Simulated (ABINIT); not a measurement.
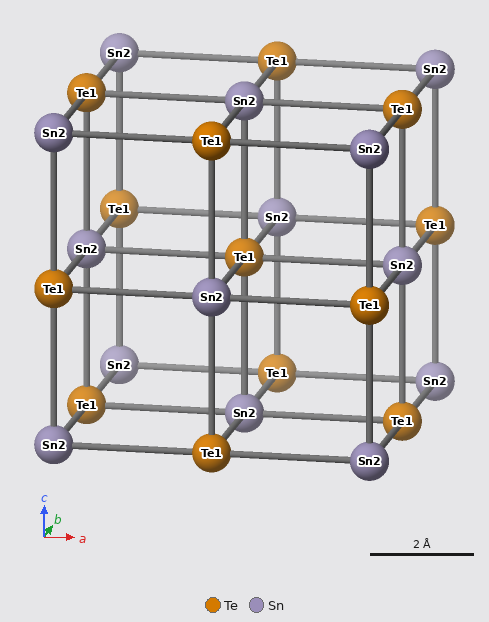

**Figure 1.** The structure as given in the input (ball-and-stick view of the cell 4 times as large as that of the calculation, set on its symmetry axes, seen slightly off an axis; atoms are numbered from 1 in the order of the input).

**Oneshot calculation, with input and output: SnTe (part 1 of 4)**

System: SnTe (Fm-3m, 2 atoms in the cell).
Method: Kohn-Sham DFT of a periodic cell, PBEsol, PseudoDojo NC SR PBEsol v0.4.1 standard, no spin polarisation (ABINIT 10.8.3).

The structure derives from an entry of the Crystallography Open Database.

**Input file**
```
# Datasets
ndtset 3

# Pseudopotentials
pp_dirpath "./"
pseudos "Te.upf, Sn.upf"

# Structure
acell 3*1.0 Angstrom
rprim
     0.0000000000     3.1436290200     3.1436290200
     3.1436290200     0.0000000000     3.1436290200
     3.1436290200     3.1436290200     0.0000000000
ntypat 2
znucl 52 50
natom 2
typat 1 2
chkprim 0
chksymtnons 0
tolsym 1.0e-6
xred
            1/2            1/2            1/2
            0.0            0.0            0.0

# Plane-wave basis
ecut 1088.455450 eV
ecutsm 0.5

# k points
kptopt 1
ngkpt 4 4 4
nshiftk 1
shiftk 0.0 0.0 0.0
istwfk *1

# Exchange and correlation
ixc -116133

# Bands and occupations
occopt 1

# SCF cycle
nstep 80
diemac 6.0

# Output
iomode 3
prteig 0
prtebands 0

# Dataset 1: ground state
nband1 15
tolvrs1 1.0e-12
prtden1 1
prtwf1 0

# Dataset 2: empty bands at fixed density
iscf2 -2
getden2 1
nband2 27
nbdbuf2 4
tolwfr2 1.0e-12
nstep2 120
prtden2 0

# Dataset 3: self-energy
optdriver3 4
getwfk3 2
nband3 23
ecutsigx3 40.0
ecutwfn3 40.0
symsigma3 1
gwcalctyp3 15
ixc_sigma3 41
getden3 1
fftgw3 01
gw_qprange3 -19
```

Run on 1 thread of AMD EPYC (Zen 3), 64 GiB of memory available, shared host.

Run as:
```bash
abinit run.abi > log 2>&1
```

**Output**
```
.Version 10.8.3 of ABINIT
 DATASET    1 : space group Fm -3 m (#225); Bravais cF (face-center cubic)
================================================================================
 Values of the parameters that define the memory need for DATASET  1.
     intxc =       0    ionmov =       0      iscf =       7    lmnmax =       6
     lnmax =       6     mgfft =      48  mpssoang =       3    mqgrid =    3001
     natom =       2  nloc_mem =       1    nspden =       1   nspinor =       1
    nsppol =       1      nsym =      48    n1xccc =    2501    ntypat =       2
    occopt =       1   xclevel =       2
       mpw =        5104          nfft =      110592          nkpt =           8
================================================================================
================================================================================

 DATASET    2 : space group Fm -3 m (#225); Bravais cF (face-center cubic)
================================================================================
 Values of the parameters that define the memory need for DATASET  2.
     intxc =       0    ionmov =       0      iscf =      -2    lmnmax =       6
     lnmax =       6     mgfft =      48  mpssoang =       3    mqgrid =    3001
     natom =       2  nloc_mem =       1    nspden =       1   nspinor =       1
    nsppol =       1      nsym =      48    n1xccc =    2501    ntypat =       2
    occopt =       1   xclevel =       2
       mpw =        5104          nfft =      110592          nkpt =           8
================================================================================
================================================================================

 DATASET    3 : space group Fm -3 m (#225); Bravais cF (face-center cubic)
================================================================================
 Values of the parameters that define the memory need for DATASET  3.
     intxc =       0    ionmov =       0      iscf =       7    lmnmax =       6
     lnmax =       6     mgfft =      48  mpssoang =       3    mqgrid =    3001
     natom =       2  nloc_mem =       1    nspden =       1   nspinor =       1
    nsppol =       1      nsym =      48    n1xccc =    2501    ntypat =       2
    occopt =       1   xclevel =       2
       mpw =        5104          nfft =      110592          nkpt =           8
================================================================================
================================================================================

--------------------------------------------------------------------------------
------------- Echo of variables that govern the present computation ------------
--------------------------------------------------------------------------------
 -outvars: echo values of preprocessed input variables --------
            acell      1.8897261259E+00  1.8897261259E+00  1.8897261259E+00 Bohr
              amu      1.27600000E+02  1.18710000E+02
          chkprim           0
      chksymtnons           0
           diemac      6.00000000E+00
             ecut1     4.00000000E+01 Hartree
             ecut2     4.00000000E+01 Hartree
             ecut3     4.00000000E+01 Hartree
         ecutsigx1     0.00000000E+00 Hartree
         ecutsigx2     0.00000000E+00 Hartree
         ecutsigx3     4.00000000E+01 Hartree
           ecutsm      5.00000000E-01 Hartree
          ecutwfn1     0.00000000E+00 Hartree
          ecutwfn2     0.00000000E+00 Hartree
          ecutwfn3     4.00000000E+01 Hartree
            fftgw1         21
            fftgw2         21
            fftgw3          1
           getden1          0
           getden2          1
           getden3          1
           getwfk1          0
           getwfk2          0
           getwfk3          2
        gwcalctyp1          0
        gwcalctyp2          0
        gwcalctyp3         15
       gw_qprange1          0
       gw_qprange2          0
       gw_qprange3        -19
             iscf1          7
             iscf2         -2
             iscf3          7
              ixc     -116133
        ixc_sigma1          1
        ixc_sigma2          1
        ixc_sigma3         41
           jdtset        1    2    3
                       outvar_i_n : Printing only first  50 k-points.
         kptrlatt        4    0    0      0    4    0      0    0    4
          kptrlen      3.36050964E+01
            natom           2
            nband1         15
            nband2         27
            nband3         23
          nbandhf          15
           nbdbuf1          0
           nbdbuf2          4
           nbdbuf3          0
           ndtset           3
            ngfft          48      48      48
             nkpt           8
           nkpthf          64
          npwsigx1          0
          npwsigx2          0
          npwsigx3       5029
            nstep1         80
            nstep2        120
            nstep3         80
             nsym          48
           ntypat           2
        optdriver1          0
        optdriver2          0
        optdriver3          4
           prtden1          1
           prtden2          0
           prtden3          1
        prtebands           0
           prteig           0
            prtwf1          0
            prtwf2          1
            prtwf3          1
            rprim      0.0000000000E+00  3.1436290200E+00  3.1436290200E+00
                       3.1436290200E+00  0.0000000000E+00  3.1436290200E+00
                       3.1436290200E+00  3.1436290200E+00  0.0000000000E+00
          spgroup         225
           tolsym      1.00000000E-06
           tolvrs1     1.00000000E-12
           tolvrs2     0.00000000E+00
           tolvrs3     0.00000000E+00
           tolwfr1     0.00000000E+00
           tolwfr2     1.00000000E-12
           tolwfr3     0.00000000E+00
            typat      1  2
          usefock1          0
          usefock2          0
          usefock3          1
           xangst      3.1436290200E+00  3.1436290200E+00  3.1436290200E+00
                       0.0000000000E+00  0.0000000000E+00  0.0000000000E+00
            xcart      5.9405978893E+00  5.9405978893E+00  5.9405978893E+00
                       0.0000000000E+00  0.0000000000E+00  0.0000000000E+00
             xred      5.0000000000E-01  5.0000000000E-01  5.0000000000E-01
                       0.0000000000E+00  0.0000000000E+00  0.0000000000E+00
            znucl       52.00000   50.00000

================================================================================

 chkinp: Checking input parameters for consistency, jdtset=   1.

 chkinp: Checking input parameters for consistency, jdtset=   2.

 chkinp: Checking input parameters for consistency, jdtset=   3.

================================================================================
== DATASET  1 ==================================================================

--- !DatasetInfo
iteration_state: {dtset: 1, }
dimensions: {natom: 2, nkpt: 8, mband: 15, nsppol: 1, nspinor: 1, nspden: 1, mpw: 5104, }
cutoff_energies: {ecut:  40.0, pawecutdg:  -1.0, }
electrons: {nelect:   3.00000000E+01, charge:   0.00000000E+00, occopt:   1.00000000E+00, tsmear:   1.00000000E-02, }
meta: {optdriver: 0, ionmov: 0, optcell: 0, iscf: 7, paral_kgb: 0, }
...

 Real(R)+Recip(G) space primitive vectors, cartesian coordinates (Bohr,Bohr^-1):
 R(1)=  0.0000000  5.9405979  5.9405979  G(1)= -0.0841666  0.0841666  0.0841666
 R(2)=  5.9405979  0.0000000  5.9405979  G(2)=  0.0841666 -0.0841666  0.0841666
 R(3)=  5.9405979  5.9405979  0.0000000  G(3)=  0.0841666  0.0841666 -0.0841666
 Unit cell volume ucvol=  4.1929575E+02 bohr^3
 Angles (23,13,12)=  6.00000000E+01  6.00000000E+01  6.00000000E+01 degrees

 getcut: wavevector=  0.0000  0.0000  0.0000  ngfft=  48  48  48
         ecut(hartree)=     40.000   => boxcut(ratio)=   2.00679

--- Pseudopotential description ------------------------------------------------
- pspini: atom type   1  psp file is ./Te.upf
  52.00000  16.00000  180301                  znucl, zion, pspdat
12 -116133 2 -1 1294                          pspcod,pspxc,lmax,lloc,mmax
     nproj     2     2     2

- pspini: atom type   2  psp file is ./Sn.upf
  50.00000  14.00000  180301                  znucl, zion, pspdat
12 -116133 2 -1 1628                          pspcod,pspxc,lmax,lloc,mmax
     nproj     2     2     2

   2.07817961E+03                                ecore*ucvol(ha*bohr**3)
--------------------------------------------------------------------------------

================================================================================

--- !BeginCycle
iteration_state: {dtset: 1, }
solver: {iscf: 7, nstep: 80, nline: 4, wfoptalg: 0, }
tolerances: {tolvrs: 1.00E-12, }
...

     iter   Etot(hartree)      deltaE(h)  residm     vres2
 ETOT  1  -181.24746515826    -1.812E+02 4.510E-01 8.423E+02
 ETOT  2  -183.17553601454    -1.928E+00 6.124E-02 1.319E+03
 ETOT  3  -183.31081435072    -1.353E-01 7.030E-03 1.597E+02
 ETOT  4  -183.31937117373    -8.557E-03 6.886E-05 9.814E+01
 ETOT  5  -183.32834233482    -8.971E-03 4.789E-04 2.008E+01
 ETOT  6  -183.33042105283    -2.079E-03 1.305E-04 2.031E+00
 ETOT  7  -183.33068961982    -2.686E-04 1.268E-04 7.534E-03
 ETOT  8  -183.33071729567    -2.768E-05 8.723E-05 4.340E-04
 ETOT  9  -183.33073519294    -1.790E-05 1.148E-04 6.237E-04
 ETOT 10  -183.33074705722    -1.186E-05 3.807E-05 7.336E-04
 ETOT 11  -183.33075493477    -7.878E-06 4.641E-05 9.194E-04
 ETOT 12  -183.33076007451    -5.140E-06 1.623E-05 1.348E-03
 ETOT 13  -183.33076353619    -3.462E-06 2.009E-05 1.541E-03
 ETOT 14  -183.33076581407    -2.278E-06 6.890E-06 1.200E-03
 ETOT 15  -183.33076740496    -1.591E-06 8.550E-06 2.157E-05
 ETOT 16  -183.33076839483    -9.899E-07 2.999E-06 2.166E-05
 ETOT 17  -183.33076903060    -6.358E-07 3.850E-06 2.802E-04
 ETOT 18  -183.33076948988    -4.593E-07 1.303E-06 9.553E-06
 ETOT 19  -183.33076977766    -2.878E-07 1.678E-06 2.664E-06
 ETOT 20  -183.33076996811    -1.904E-07 5.653E-07 1.161E-06
 ETOT 21  -183.33077009407    -1.260E-07 7.399E-07 1.572E-06
 ETOT 22  -183.33077017772    -8.365E-08 2.463E-07 6.641E-07
 ETOT 23  -183.33077023295    -5.523E-08 3.257E-07 1.824E-06
 ETOT 24  -183.33077026975    -3.680E-08 1.073E-07 1.425E-06
 ETOT 25  -183.33077029399    -2.424E-08 1.435E-07 2.201E-06
 ETOT 26  -183.33077031014    -1.615E-08 4.688E-08 2.910E-06
 ETOT 27  -183.33077032106    -1.093E-08 6.417E-08 9.482E-07
 ETOT 28  -183.33077032799    -6.929E-09 2.023E-08 2.939E-06
 ETOT 29  -183.33077033295    -4.958E-09 2.769E-08 5.684E-09
 ETOT 30  -183.33077033609    -3.140E-09 8.873E-09 9.012E-09
 ETOT 31  -183.33077033817    -2.083E-09 1.236E-08 3.602E-08
 ETOT 32  -183.33077033955    -1.374E-09 3.889E-09 4.865E-08
 ETOT 33  -183.33077034048    -9.288E-10 5.430E-09 8.073E-09
 ETOT 34  -183.33077034109    -6.141E-10 1.707E-09 4.596E-10
 ETOT 35  -183.33077034149    -4.009E-10 2.406E-09 3.332E-09
 ETOT 36  -183.33077034175    -2.609E-10 7.494E-10 9.249E-11
 ETOT 37  -183.33077034194    -1.932E-10 1.066E-09 1.931E-10
 ETOT 38  -183.33077034206    -1.130E-10 3.294E-10 2.301E-10
 ETOT 39  -183.33077034213    -7.509E-11 4.717E-10 7.662E-10
 ETOT 40  -183.33077034219    -5.807E-11 1.448E-10 1.834E-10
 ETOT 41  -183.33077034223    -3.939E-11 2.092E-10 4.869E-10
 ETOT 42  -183.33077034225    -2.146E-11 6.378E-11 4.826E-10
 ETOT 43  -183.33077034227    -1.572E-11 9.281E-11 6.515E-10
 ETOT 44  -183.33077034227    -7.987E-12 2.811E-11 1.846E-10
 ETOT 45  -183.33077034228    -6.423E-12 4.116E-11 3.014E-10
 ETOT 46  -183.33077034228    -1.478E-12 1.241E-11 2.064E-10
 ETOT 47  -183.33077034230    -1.307E-11 1.827E-11 2.044E-10
 ETOT 48  -183.33077034229     9.379E-12 5.480E-12 1.538E-10
 ETOT 49  -183.33077034230    -1.086E-11 8.109E-12 3.603E-10
 ETOT 50  -183.33077034230    -5.912E-12 2.421E-12 2.152E-10
 ETOT 51  -183.33077034229     9.550E-12 3.616E-12 1.460E-10
 ETOT 52  -183.33077034230    -3.041E-12 1.066E-12 1.135E-10
 ETOT 53  -183.33077034228     1.288E-11 1.600E-12 7.214E-11
 ETOT 54  -183.33077034230    -1.933E-11 4.708E-13 1.275E-11
 ETOT 55  -183.33077034231    -2.871E-12 7.100E-13 4.001E-12
 ETOT 56  -183.33077034230     6.452E-12 2.087E-13 3.042E-12
 ETOT 57  -183.33077034230     7.390E-13 3.150E-13 3.914E-12
 ETOT 58  -183.33077034229     6.821E-12 9.260E-14 1.325E-12
 ETOT 59  -183.33077034230    -6.963E-12 1.401E-13 5.058E-14

 At SCF step   59       vres2   =  5.06E-14 < tolvrs=  1.00E-12 =>converged.

 Cartesian components of stress tensor (hartree/bohr^3)
  sigma(1 1)=  2.26995219E-05  sigma(3 2)=  0.00000000E+00
  sigma(2 2)=  2.26995219E-05  sigma(3 1)=  0.00000000E+00
  sigma(3 3)=  2.26995219E-05  sigma(2 1)=  0.00000000E+00

--- !ResultsGS
iteration_state: {dtset: 1, }
comment   : Summary of ground state results
lattice_vectors:
- [  0.0000000,   5.9405979,   5.9405979, ]
- [  5.9405979,   0.0000000,   5.9405979, ]
- [  5.9405979,   5.9405979,   0.0000000, ]
lattice_lengths: [   8.40127,    8.40127,    8.40127, ]
lattice_angles: [ 60.000,  60.000,  60.000, ] # degrees, (23, 13, 12)
lattice_volume:   4.1929575E+02
convergence: {deltae: -6.963E-12, res2:  5.058E-14, residm:  1.401E-13, diffor: null, }
etotal    :  -1.83330770E+02
entropy   :   0.00000000E+00
fermie    :   1.96433874E-01
cartesian_stress_tensor: # hartree/bohr^3
- [  2.26995219E-05,   0.00000000E+00,   0.00000000E+00, ]
- [  0.00000000E+00,   2.26995219E-05,   0.00000000E+00, ]
- [  0.00000000E+00,   0.00000000E+00,   2.26995219E-05, ]
pressure_GPa:  -6.6784E-01
xred      :
- [  5.0000E-01,   5.0000E-01,   5.0000E-01, Te]
- [  0.0000E+00,   0.0000E+00,   0.0000E+00, Sn]
cartesian_forces: # hartree/bohr
- [ -0.00000000E+00,  -0.00000000E+00,  -0.00000000E+00, ]
- [ -0.00000000E+00,  -0.00000000E+00,  -0.00000000E+00, ]
force_length_stats: {min:   0.00000000E+00, max:   0.00000000E+00, mean:   0.00000000E+00, }
...

 Integrated electronic density in atomic spheres:
 ------------------------------------------------
 Atom  Sphere_radius  Integrated_density
    1        2.00000         11.92546734
    2        2.00000         10.51291176
================================================================================

 ----iterations are completed or convergence reached----

 Mean square residual over all n,k,spin=   11.681E-16; max=  14.015E-14
 reduced coordinates (array xred) for    2 atoms
       0.500000000000      0.500000000000      0.500000000000
       0.000000000000      0.000000000000      0.000000000000
 rms dE/dt=  0.0000E+00; max dE/dt=  0.0000E+00; dE/dt below (all hartree)
    1       0.000000000000      0.000000000000      0.000000000000
    2       0.000000000000      0.000000000000      0.000000000000

 cartesian coordinates (angstrom) at end:
    1      3.14362902000000     3.14362902000000     3.14362902000000
    2      0.00000000000000     0.00000000000000     0.00000000000000

 cartesian forces (hartree/bohr) at end:
    1     -0.00000000000000    -0.00000000000000    -0.00000000000000
    2     -0.00000000000000    -0.00000000000000    -0.00000000000000
 frms,max,avg= 0.0000000E+00 0.0000000E+00   0.000E+00  0.000E+00  0.000E+00 h/b
```
